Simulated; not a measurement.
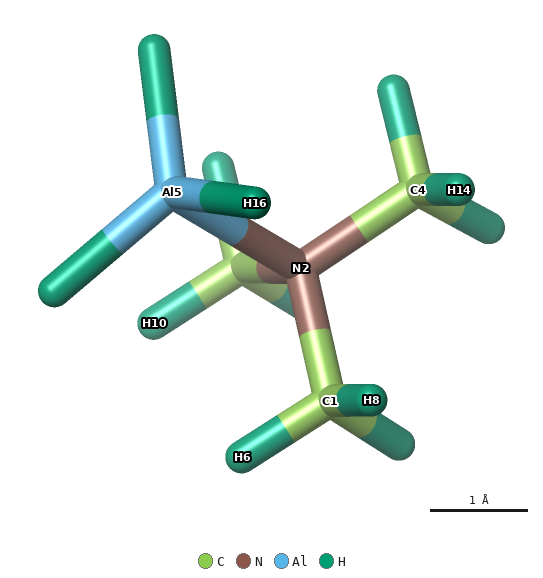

Fig. 1: The starting structure (stick view, seen at a tilt; atoms are numbered from 1 in the order of the input). Sticks mark near contacts. Bond lengths as drawn: Al–H 1.61 Å, Al–N 2.05 Å, C–H 1.09 to 1.10 Å and C–N 1.47 Å.

# Molecular dynamics, with input and output: C3H12AlN (part 1 of 2)

System: C3H12AlN.
Method: UKS r2SCAN/6-31G*.

The geometry comes from this level: PBE0-D4/def2-TZVP. Figures and captions count atoms from 1; the log counts them from 0 in places.

**Input file**
```yaml
crystal:
  periodic: [false, false, false]
  atoms:
    - {symbol: C, position_ang: [-0.400214, 0.337272, -1.422141]}
    - {symbol: N, position_ang: [0.091107, -0.040811, -0.092565]}
    - {symbol: C, position_ang: [1.372655, 0.619582, 0.178848]}
    - {symbol: C, position_ang: [0.245611, -1.497136, -0.006589]}
    - {symbol: Al, position_ang: [-1.276308, 0.564004, 1.314652]}
    - {symbol: H, position_ang: [-0.533403, 1.418464, -1.461684]}
    - {symbol: H, position_ang: [0.308796, 0.027635, -2.198643]}
    - {symbol: H, position_ang: [-1.363899, -0.140844, -1.598204]}
    - {symbol: H, position_ang: [1.711496, 0.348786, 1.178911]}
    - {symbol: H, position_ang: [1.236085, 1.700231, 0.136146]}
    - {symbol: H, position_ang: [2.126746, 0.317107, -0.556948]}
    - {symbol: H, position_ang: [0.586453, -1.763672, 0.993941]}
    - {symbol: H, position_ang: [0.971398, -1.853142, -0.746881]}
    - {symbol: H, position_ang: [-0.719105, -1.971965, -0.185852]}
    - {symbol: H, position_ang: [-1.275886, 2.145312, 1.035027]}
    - {symbol: H, position_ang: [-2.559999, -0.266697, 0.823943]}
    - {symbol: H, position_ang: [-0.540329, 0.055472, 2.648239]}
basis:
  gaussian: {orbitals: "6-31G*"}
magnetization: {spin_polarized: true, initial_magnetization: 0}
hamiltonian: {xc: {name: r2SCAN}}
md: {timestep: 2 fs, n_steps: 20, ensemble: nvt_nose_hoover, temperature: 1000, initial_velocities: maxwell_boltzmann, seed: 532}
```

Machine: 4 threads of Arm Neoverse V2, 23 GiB of memory available, shared host.

Launched with:
```bash
dft run in.yaml --threads 4 --pin off --events-out ev --progress --plain --max-ram 11315MiB
```

**Output**
```
Functional definition: r2SCAN
  name "r2SCAN"
  cite "Furness, Kaplan, Ning, Perdew & Sun, J. Phys. Chem. Lett. 11, 8208 (2020) doi:10.1021/acs.jpclett.0c02405"
  cite "Furness, Kaplan, Ning, Perdew & Sun, J. Phys. Chem. Lett. 11, 9248 (2020) doi:10.1021/acs.jpclett.0c03077"
  parent r2scan
  parameter k0 = 0.174
  parameter k1 = 0.065
  parameter a1 = 4.9479
  exchange = r2scan_x(k0 = k0, k1 = k1, a1 = a1)
  correlation = r2scan_c
1429 factors; their error is unknown
mean field evaluation 1: about -11383.1243 eV, gradient 3.6e1 eV
mean field evaluation 2: about -11379.5636 eV, gradient 4.5e1 eV
mean field evaluation 4: about -11389.4047 eV, gradient 2.4e0 eV
mean field evaluation 8: about -11389.4348 eV, gradient 9.3e-2 eV
mean field evaluation 16: about -11389.3451 eV, gradient 1.8e-5 eV
mean field -11389.34506725 eV, -418.5507112461 hartree, gradient 2.0e-5 eV, S^2 0.000000; 0 other end points of the search recorded, 0 dependent functions left out
the calculation of the forces begins
reference -11389.34508310 eV, -418.5507118285 hartree; 25, 25 occupied and 78, 78 virtual orbitals, 1429 factors
md step     0: t =     0.00 fs  T =  1000.0 K  F+E_penalty+E_count = -11389.34506725 eV  E_kin = 1.938900 eV  conserved = -11387.40616727 eV  (32 SCF iters)
these checks for a lower state are left out or cut short: starts, cluster_reference, orbital_swaps, neighbouring_geometries, increment
1429 factors; their error is unknown
mean field -11388.44693059 eV, -418.5177053325 hartree, gradient 8.1e-6 eV, S^2 0.000000; 0 other end points of the search recorded, 0 dependent functions left out
[... from here on the field's lines of each further geometry are left out, up to the last ...]
md step     1: t =     2.00 fs  T =   673.1 K  F+E_penalty+E_count = -11388.44693059 eV  E_kin = 1.305092 eV  conserved = -11387.14188167 eV  (32 SCF iters)
md step     2: t =     4.00 fs  T =   541.9 K  F+E_penalty+E_count = -11388.27353587 eV  E_kin = 1.050739 eV  conserved = -11387.22315273 eV  (31 SCF iters)
md step     3: t =     6.00 fs  T =   546.0 K  F+E_penalty+E_count = -11388.35394962 eV  E_kin = 1.058577 eV  conserved = -11387.29639149 eV  (32 SCF iters)
md step     4: t =     8.00 fs  T =   375.4 K  F+E_penalty+E_count = -11387.77861592 eV  E_kin = 0.727836 eV  conserved = -11387.05268295 eV  (33 SCF iters)
md step     5: t =    10.00 fs  T =   713.4 K  F+E_penalty+E_count = -11388.79917131 eV  E_kin = 1.383127 eV  conserved = -11387.41951897 eV  (31 SCF iters)
md step     6: t =    12.00 fs  T =   544.2 K  F+E_penalty+E_count = -11388.23371854 eV  E_kin = 1.055230 eV  conserved = -11387.18407648 eV  (32 SCF iters)
md step     7: t =    14.00 fs  T =   492.7 K  F+E_penalty+E_count = -11388.19751777 eV  E_kin = 0.955382 eV  conserved = -11387.24983166 eV  (33 SCF iters)
md step     8: t =    16.00 fs  T =   581.2 K  F+E_penalty+E_count = -11388.44161021 eV  E_kin = 1.126974 eV  conserved = -11387.32494129 eV  (32 SCF iters)
md step     9: t =    18.00 fs  T =   401.3 K  F+E_penalty+E_count = -11387.91848229 eV  E_kin = 0.778076 eV  conserved = -11387.15342692 eV  (34 SCF iters)
md step    10: t =    20.00 fs  T =   488.5 K  F+E_penalty+E_count = -11388.33755497 eV  E_kin = 0.947218 eV  conserved = -11387.40624109 eV  (32 SCF iters)
md step    11: t =    22.00 fs  T =   290.6 K  F+E_penalty+E_count = -11387.72775872 eV  E_kin = 0.563492 eV  conserved = -11387.18300419 eV  (32 SCF iters)
md step    12: t =    24.00 fs  T =   342.1 K  F+E_penalty+E_count = -11387.92989335 eV  E_kin = 0.663237 eV  conserved = -11387.28806239 eV  (34 SCF iters)
md step    13: t =    26.00 fs  T =   482.8 K  F+E_penalty+E_count = -11388.23264872 eV  E_kin = 0.936047 eV  conserved = -11387.32192365 eV  (32 SCF iters)
md step    14: t =    28.00 fs  T =   460.0 K  F+E_penalty+E_count = -11388.07117439 eV  E_kin = 0.891955 eV  conserved = -11387.20940899 eV  (32 SCF iters)
md step    15: t =    30.00 fs  T =   575.4 K  F+E_penalty+E_count = -11388.49008018 eV  E_kin = 1.115596 eV  conserved = -11387.41047745 eV  (31 SCF iters)
md step    16: t =    32.00 fs  T =   396.4 K  F+E_penalty+E_count = -11387.92094632 eV  E_kin = 0.768596 eV  conserved = -11387.19413546 eV  (32 SCF iters)
md step    17: t =    34.00 fs  T =   456.8 K  F+E_penalty+E_count = -11388.16311460 eV  E_kin = 0.885712 eV  conserved = -11387.32469740 eV  (32 SCF iters)
md step    18: t =    36.00 fs  T =   465.3 K  F+E_penalty+E_count = -11388.17262685 eV  E_kin = 0.902182 eV  conserved = -11387.32410747 eV  (32 SCF iters)
md step    19: t =    38.00 fs  T =   339.7 K  F+E_penalty+E_count = -11387.81262657 eV  E_kin = 0.658566 eV  conserved = -11387.21363661 eV  (33 SCF iters)
the calculation of the forces begins
reference -11388.20721191 eV, -418.5088958338 hartree; 25, 25 occupied and 78, 78 virtual orbitals, 1429 factors
1429 factors; their error is unknown
mean field evaluation 192: about -11388.2072 eV, gradient 3.7e-3 eV
mean field -11388.20719598 eV, -418.5088952484 hartree, gradient 3.2e-5 eV, S^2 0.000000; 1 other end points of the search recorded, 0 dependent functions left out
the calculation of the forces begins
reference -11388.20721191 eV, -418.5088958337 hartree; 25, 25 occupied and 78, 78 virtual orbitals, 1429 factors
md step    20: t =    40.00 fs  T =   457.1 K  F+E_penalty+E_count = -11388.20719598 eV  E_kin = 0.886353 eV  conserved = -11387.38671166 eV  (34 SCF iters)
```

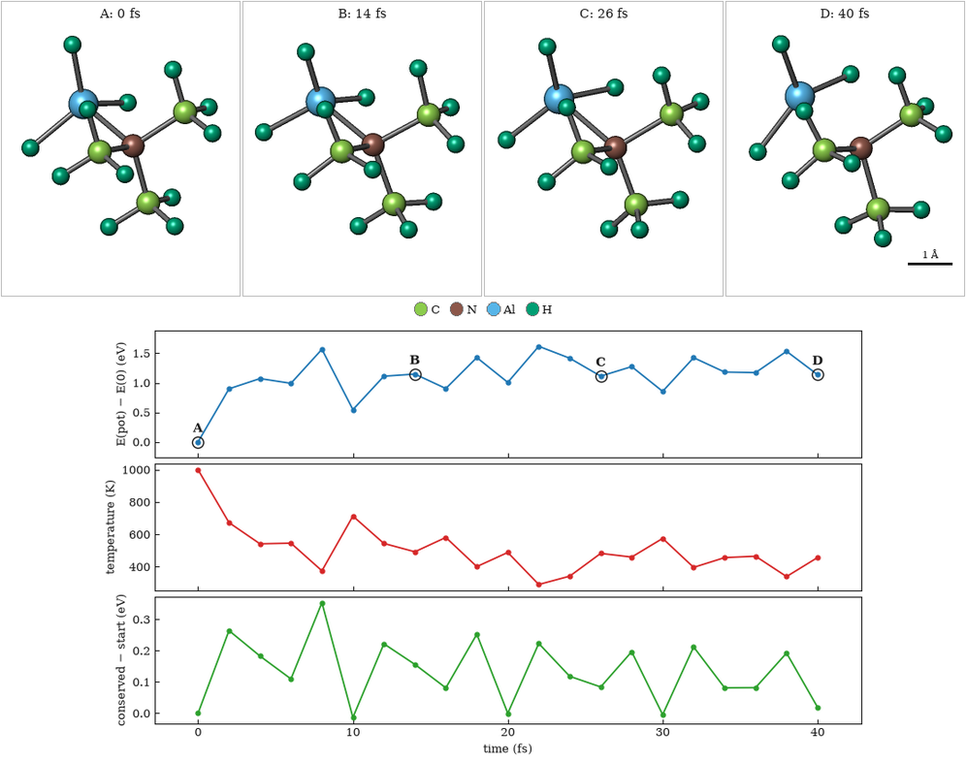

Fig. 2: Frames of the molecular dynamics (ball-and-stick, seen at a tilt) above the curves, on which the letters mark them. The trajectory kept here has 21 frames over 40 fs. The temperature starts at 1000 K, ranges from 291 to 1000 K and averages 432 K over the second half. The potential energy ends 1.138 eV above its first value. The conserved quantity stays within 0.37 eV. After an unweighted best fit of the last frame on the first, the root-mean-square displacement is 0.36 Å, and H6 has moved furthest (0.82 Å).

```
Total energy: -11388.20721191 eV, -418.5088958337 hartree
Atom 0 at    -0.273214     0.267702    -1.647150 Å, force    -0.092246     0.128973     1.454161 eV/Å
Atom 1 at     0.163009    -0.021473    -0.202167 Å, force    -1.997991    -0.512129    -0.609948 eV/Å
Atom 2 at     1.410795     0.625512     0.066849 Å, force    -1.124997     1.022404     1.444451 eV/Å
Atom 3 at     0.283515    -1.469012     0.012703 Å, force    -0.224609     0.382462    -0.945615 eV/Å
Atom 4 at    -1.420833     0.579013     1.524787 Å, force     1.373530     0.326150    -0.191787 eV/Å
Atom 5 at     0.163479     1.210531    -2.007014 Å, force    -0.551805     0.219852     0.561799 eV/Å
Atom 6 at     0.102954    -0.444240    -2.358143 Å, force     0.415058    -1.045029    -0.186178 eV/Å
Atom 7 at    -1.367072     0.224834    -1.656116 Å, force     0.079923     0.341797    -0.226136 eV/Å
Atom 8 at     1.741424     0.260883     1.019260 Å, force     0.541085    -0.078668     0.752891 eV/Å
Atom 9 at     1.078773     1.644946     0.188443 Å, force     0.850591     0.935118     0.020008 eV/Å
Atom 10 at     2.170698     0.513031    -0.656586 Å, force     1.039675    -0.305097    -1.277265 eV/Å
Atom 11 at     0.419839    -1.796498     1.015103 Å, force     0.182618     0.394543     1.300511 eV/Å
Atom 12 at     1.132100    -1.766222    -0.547645 Å, force     1.119253    -0.955153    -0.860166 eV/Å
Atom 13 at    -0.584429    -1.978871    -0.342182 Å, force    -0.846965    -0.352416    -0.509606 eV/Å
Atom 14 at    -1.144788     2.306982     1.626287 Å, force    -0.319729    -1.389433    -0.145287 eV/Å
Atom 15 at    -2.686790    -0.059096     0.709727 Å, force     0.227505     0.209665     0.310829 eV/Å
Atom 16 at    -0.627833    -0.346875     2.760909 Å, force    -0.670894     0.676961    -0.892662 eV/Å
Dipole moment:     0.549268    -0.299049    -0.736914 e Å
```

**Trajectory as extended XYZ (Å, eV, eV/Å), 21 frames, from step=0 to step=20**
```
17
Properties=species:S:1:pos:R:3:forces:R:3 step=0 time_fs=0.0 energy=-11389.34507 temperature=1000.0
C    -0.4002    0.3373   -1.4221   -0.0868   0.0688  -0.2571
N     0.0911   -0.0408   -0.0926   -0.1950   0.0863   0.2003
C     1.3727    0.6196    0.1788    0.2478   0.1219   0.0453
C     0.2456   -1.4971   -0.0066    0.0351  -0.2775   0.0103
Al   -1.2763    0.5640    1.3147   -0.0821   0.0363   0.0847
H    -0.5334    1.4185   -1.4617   -0.0124   0.1298   0.0086
H     0.3088    0.0276   -2.1986    0.1088  -0.0483  -0.1093
H    -1.3639   -0.1408   -1.5982   -0.1146  -0.0622  -0.0083
H     1.7115    0.3488    1.1789    0.0288  -0.0394   0.1213
H     1.2361    1.7002    0.1361   -0.0298   0.1271  -0.0072
H     2.1267    0.3171   -0.5569    0.1061  -0.0488  -0.1116
H     0.5865   -1.7637    0.9939    0.0399  -0.0186   0.1230
H     0.9714   -1.8531   -0.7469    0.1079  -0.0456  -0.1114
H    -0.7191   -1.9720   -0.1859   -0.1210  -0.0442  -0.0222
H    -1.2759    2.1453    1.0350   -0.0031   0.0687  -0.0087
H    -2.5600   -0.2667    0.8239   -0.0577  -0.0340  -0.0178
H    -0.5403    0.0555    2.6482    0.0282  -0.0203   0.0600
17
Properties=species:S:1:pos:R:3:forces:R:3 step=1 time_fs=2.0 energy=-11388.44693 temperature=673.1
C    -0.3889    0.3404   -1.4348    2.4255  -4.1119  -0.9327
N     0.0991   -0.0229   -0.0901   -1.0649  -1.3851   0.2730
C     1.3594    0.6040    0.1551    3.2627  -1.3792   2.0325
C     0.2528   -1.4914    0.0094   -1.1465  -1.2924  -1.9049
Al   -1.2877    0.5604    1.3237    0.1036   0.5811   0.6696
H    -0.4815    1.3361   -1.4684   -0.0042   4.1823  -0.3920
H     0.3723   -0.0846   -2.2293   -1.3718   0.9498   1.2129
H    -1.3579   -0.0550   -1.6226   -0.9263  -0.7946  -0.0209
H     1.7998    0.3752    1.2672   -1.2160   0.2450  -2.6917
H     1.1956    1.6261    0.1252   -0.1602   2.4426  -0.0207
H     2.1650    0.3651   -0.6233   -0.9788  -0.0922   0.8445
H     0.6138   -1.8011    0.9971   -0.2180   0.1571  -0.1072
H     0.9905   -1.7982   -0.7955   -0.4982   0.0551   0.8151
H    -0.7673   -2.0026   -0.2750    1.8444   0.9194   0.8342
H    -1.2733    2.2314    1.0322    0.0298  -0.8780   0.1508
H    -2.6438   -0.2307    0.9128    0.2224   0.0716  -0.0918
H    -0.5324   -0.0162    2.7143   -0.3037   0.3292  -0.6707
17
Properties=species:S:1:pos:R:3:forces:R:3 step=2 time_fs=4.0 energy=-11388.27354 temperature=541.9
C    -0.3698    0.3304   -1.4505    1.2885  -0.6387  -0.8741
N     0.1042   -0.0089   -0.0869   -1.8737  -2.3677   0.2500
C     1.3565    0.5840    0.1380    3.7306   1.7461   2.2120
C     0.2562   -1.4899    0.0192   -1.0036  -1.1370  -2.5469
Al   -1.2990    0.5576    1.3337    0.1271   0.8033   0.9243
H    -0.4298    1.4139   -1.4901    0.4408   0.3085  -0.3847
H     0.3833   -0.1604   -2.2135   -1.4148   1.2006   1.0837
H    -1.3873    0.0005   -1.6479   -0.0948  -0.5812   0.2215
H     1.8416    0.4111    1.2524   -1.4664  -0.0515  -2.7921
H     1.1490    1.6454    0.1135    0.3381   0.7219   0.0650
H     2.1658    0.4095   -0.6574   -1.0949  -0.3462   0.8650
H     0.6327   -1.8326    0.9962   -0.3792   0.3050  -0.2612
H     0.9905   -1.7412   -0.8129   -0.4206  -0.1826   1.0133
H    -0.7449   -1.9979   -0.3322    1.7419   0.8635   1.1716
H    -1.2695    2.2839    1.0351    0.0400  -1.3033   0.2280
H    -2.7191   -0.1920    0.9982    0.4627   0.1320  -0.1630
H    -0.5362   -0.0753    2.7548   -0.4217   0.5272  -1.0124
17
Properties=species:S:1:pos:R:3:forces:R:3 step=3 time_fs=6.0 energy=-11388.35395 temperature=546.0
C    -0.3466    0.3183   -1.4689   -1.1857   2.3782   0.3960
N     0.1041   -0.0014   -0.0830   -2.1715  -2.4810   0.2210
C     1.3657    0.5696    0.1279    1.5981   4.6444   0.9498
C     0.2565   -1.4920    0.0209    0.3324   0.1975  -1.6665
Al   -1.3101    0.5559    1.3450    0.1253   0.8408   0.9013
H    -0.3611    1.5035   -1.5265    0.3886  -2.4138  -0.2562
H     0.3401   -0.1903   -2.1562   -0.0767   0.4161  -0.3594
H    -1.4204    0.0337   -1.6646    1.0654  -0.1771   0.4275
H     1.8272    0.4449    1.1307   -0.5570  -0.5935  -0.4494
H     1.1153    1.6924    0.1042    0.8316  -1.0899   0.0880
H     2.1246    0.4407   -0.6584   -0.2047  -0.6112  -0.1031
H     0.6372   -1.8523    0.9853   -0.3750   0.3276  -0.1185
H     0.9744   -1.6912   -0.7916    0.3691  -0.5943   0.3558
H    -0.6557   -1.9603   -0.3445   -0.3789  -0.2122   0.6374
H    -1.2643    2.2865    1.0467    0.0411  -1.3209   0.2441
H    -2.7767   -0.1482    1.0773    0.5684   0.1135  -0.2476
H    -0.5561   -0.1143    2.7564   -0.3706   0.5759  -1.0201
17
Properties=species:S:1:pos:R:3:forces:R:3 step=4 time_fs=8.0 energy=-11387.77862 temperature=375.4
C    -0.3271    0.3138   -1.4861   -2.9432   3.7815   2.4149
N     0.0981   -0.0007   -0.0784   -1.7843  -2.0674   0.0846
C     1.3800    0.5701    0.1208   -2.7631   5.5808  -3.7592
C     0.2578   -1.4934    0.0172    2.3556   2.0328  -0.0468
Al   -1.3210    0.5555    1.3576    0.0978   0.7128   0.6763
H    -0.2776    1.5007   -1.5728    0.1392  -2.5458  -0.1427
H     0.2939   -0.2043   -2.1127    1.7826  -1.1019  -2.2131
H    -1.4127    0.0602   -1.6650    1.0718  -0.0751   0.3386
H     1.7915    0.4561    0.9918    2.2337  -1.4670   5.5005
H     1.1134    1.6977    0.0983    0.9084  -1.2263   0.0851
H     2.0756    0.4485   -0.6633    0.9050  -0.7709  -1.2889
H     0.6273   -1.8595    0.9699   -0.2346   0.2409   0.2934
H     0.9724   -1.6639   -0.7566    1.1905  -0.8803  -0.5310
H    -0.5811   -1.9307   -0.3325   -3.3407  -1.7516  -0.5537
H    -1.2574    2.2385    1.0677    0.0494  -0.9539   0.1974
H    -2.8125   -0.1001    1.1470    0.5025   0.0266  -0.3430
H    -0.5902   -0.1312    2.7190   -0.1706   0.4647  -0.7125
17
Properties=species:S:1:pos:R:3:forces:R:3 step=5 time_fs=10.0 energy=-11388.79917 temperature=713.4
C    -0.3171    0.3215   -1.4956   -0.2478   0.2496   1.2647
N     0.0871   -0.0057   -0.0737   -0.9878  -1.5170  -0.3438
C     1.3855    0.5886    0.1017   -0.3041   2.4953   0.7498
C     0.2667   -1.4884    0.0134   -0.1390   0.5755  -1.3349
Al   -1.3317    0.5560    1.3712   -0.0431   0.3428   0.2756
H    -0.1887    1.4003   -1.6245    0.0507  -0.0975  -0.1562
H     0.3160   -0.2605   -2.1539    0.2435  -0.0160  -0.5255
H    -1.3639    0.0838   -1.6525   -0.2778  -0.2364  -0.0102
H     1.8414    0.4110    1.0634    0.0870  -0.5925   0.4149
H     1.1464    1.6560    0.0957    0.4902   0.3649   0.0782
H     2.0613    0.4268   -0.7175    0.5136  -0.6257  -0.5837
H     0.6084   -1.8575    0.9656   -0.1076   0.1952   0.6234
H     1.0161   -1.6703   -0.7419    0.6780  -0.7489  -0.3048
H    -0.6343   -1.9682   -0.3416   -0.5164  -0.3287   0.2844
H    -1.2487    2.1539    1.0963    0.0869  -0.1072   0.0646
H    -2.8291   -0.0509    1.2037    0.2789  -0.1025  -0.4357
H    -0.6308   -0.1303    2.6543    0.1947   0.1491  -0.0610
17
Properties=species:S:1:pos:R:3:forces:R:3 step=6 time_fs=12.0 energy=-11388.23372 temperature=544.2
C    -0.3079    0.3300   -1.5010    1.4206  -4.6989   0.5844
N     0.0734   -0.0149   -0.0699    0.0869  -0.6388  -0.9326
C     1.3899    0.6151    0.0850    1.8895  -2.0823   2.2377
C     0.2751   -1.4814    0.0053   -1.1657  -1.1695  -1.8419
Al   -1.3426    0.5571    1.3852   -0.3055  -0.2821  -0.2610
H    -0.0977    1.2962   -1.6823    0.5203   3.7456  -0.5318
H     0.3474   -0.3174   -2.2153   -1.0583   0.9589   1.0320
H    -1.3257    0.0983   -1.6403   -1.4634  -0.2769  -0.3531
H     1.8946    0.3433    1.1510   -1.1425   0.3887  -2.5888
H     1.1981    1.6283    0.0961   -0.1069   2.6354   0.1021
H     2.0665    0.3811   -0.7942   -0.5020  -0.0909   1.0069
H     0.5853   -1.8481    0.9853   -0.1949   0.3689   0.1808
H     1.0857   -1.7054   -0.7388   -0.5410  -0.3102   0.4786
H    -0.7074   -2.0183   -0.3399    1.7409   0.8721   0.7290
H    -1.2366    2.0652    1.1273    0.1738   1.1489  -0.1416
H    -2.8351   -0.0056    1.2436   -0.0228  -0.2387  -0.5004
H    -0.6640   -0.1237    2.5872    0.6710  -0.3300   0.7997
```

Run time: the run behind this (17 atoms in its input) took 89 s of wall time on 4 threads of Arm Neoverse V2. The machine was shared, and the program was a development build.
